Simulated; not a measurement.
Single-point calculation, with input and output: C₂H₇BBrN (charge +1)

- system: C₂H₇BBrN, charge +1, multiplicity 2
- method: UKS BHLYP-d3bjatm/cc-pVTZ

The geometry comes from this level: PBE0-D4/def2-TZVP.

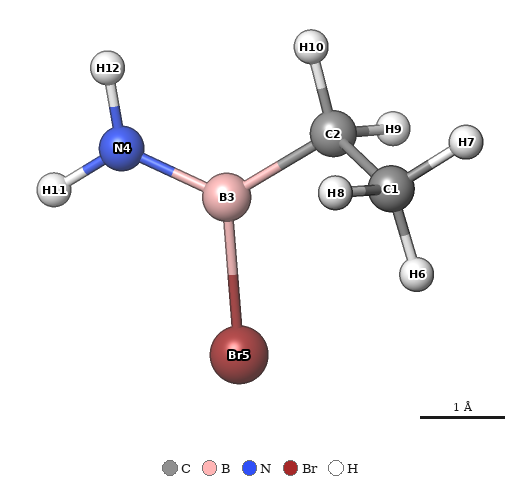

Fig. 1: The input geometry (ball-and-stick view, seen at a tilt; atoms are numbered from 1 in the order of the input). Bond lengths as drawn: B–Br 1.95 Å, B–C 1.57 Å, B–N 1.39 Å, C–C 1.53 Å, C–H 1.09 to 1.10 Å and H–N 1.01 Å.

The input
```yaml
crystal:
  periodic: [false, false, false]
  atoms:
    - {symbol: C, position_ang: [-1.664752, -0.027697, -0.213438]}
    - {symbol: C, position_ang: [-0.252023, -0.554116, -0.464539]}
    - {symbol: B, position_ang: [0.893020, 0.405264, 0.008203]}
    - {symbol: N, position_ang: [1.901008, 0.037709, 0.886184]}
    - {symbol: Br, position_ang: [0.947493, 2.237320, -0.667410]}
    - {symbol: H, position_ang: [-1.818246, 0.932313, -0.710066]}
    - {symbol: H, position_ang: [-2.419522, -0.723933, -0.585729]}
    - {symbol: H, position_ang: [-1.849551, 0.122578, 0.853242]}
    - {symbol: H, position_ang: [-0.120626, -0.723178, -1.540700]}
    - {symbol: H, position_ang: [-0.129013, -1.534338, 0.011472]}
    - {symbol: H, position_ang: [2.638955, 0.657804, 1.172368]}
    - {symbol: H, position_ang: [1.950255, -0.884824, 1.284414]}
basis:
  gaussian: {orbitals: cc-pVTZ}
total_charge: 1
magnetization: {spin_polarized: true, initial_magnetization: 1}
hamiltonian: {xc: {name: BHLYP}, dispersion: d3bjatm}
```

Hardware: 4 threads of Arm Neoverse V2, 23 GiB of memory available, shared host.

Launch command:
```bash
dft run in.yaml --threads 4 --pin off --events-out ev --progress --plain --max-ram 10444MiB
```

What the program printed
```
Functional definition: BHLYP
  name "BHLYP"
  cite "Becke, J. Chem. Phys. 98, 1372 (1993) doi:10.1063/1.464304"
  cite "Becke, Phys. Rev. A 38, 3098 (1988) doi:10.1103/PhysRevA.38.3098"
  cite "Lee, Yang & Parr, Phys. Rev. B 37, 785 (1988) doi:10.1103/PhysRevB.37.785"
  parameter a = 0.5
  exchange = (1 - a)*b88_x + a*exact_x
  correlation = lyp_c
1715 factors; their error is unknown
mean field evaluation 1: about -74377.6519 eV, gradient 5.9e1 eV
mean field evaluation 2: about -74365.7605 eV, gradient 7.3e1 eV
mean field evaluation 4: about -74392.9036 eV, gradient 4.1e0 eV
mean field evaluation 8: about -74393.0118 eV, gradient 3.3e-1 eV
mean field evaluation 16: about -74393.4708 eV, gradient 7.0e-3 eV
mean field evaluation 32: about -74393.2101 eV, gradient 6.7e0 eV
mean field evaluation 64: about -74393.5038 eV, gradient 2.0e0 eV
mean field -74393.53179727 eV, -2733.9118678028 hartree, gradient 6.4e-6 eV, S^2 0.785015; 6 other end points of the search recorded, 0 dependent functions left out
reference -74393.53196828 eV, -2733.9118740870 hartree; 33, 32 occupied and 228, 229 virtual orbitals, 1715 factors
Total energy: -74393.89120187 eV, -2733.9250756782 hartree
```

Results in brief

- outcome: converged
- total energy: −74393.8912 eV
- mean-field energy: −74393.5320 eV
- dispersion energy: −0.3592 eV
- ⟨S²⟩: 0.785
- SCF solution under orbital rotations: stable
- wall time: 28 s (CPU time 1.8 min)
- peak memory: 1.6 GiB
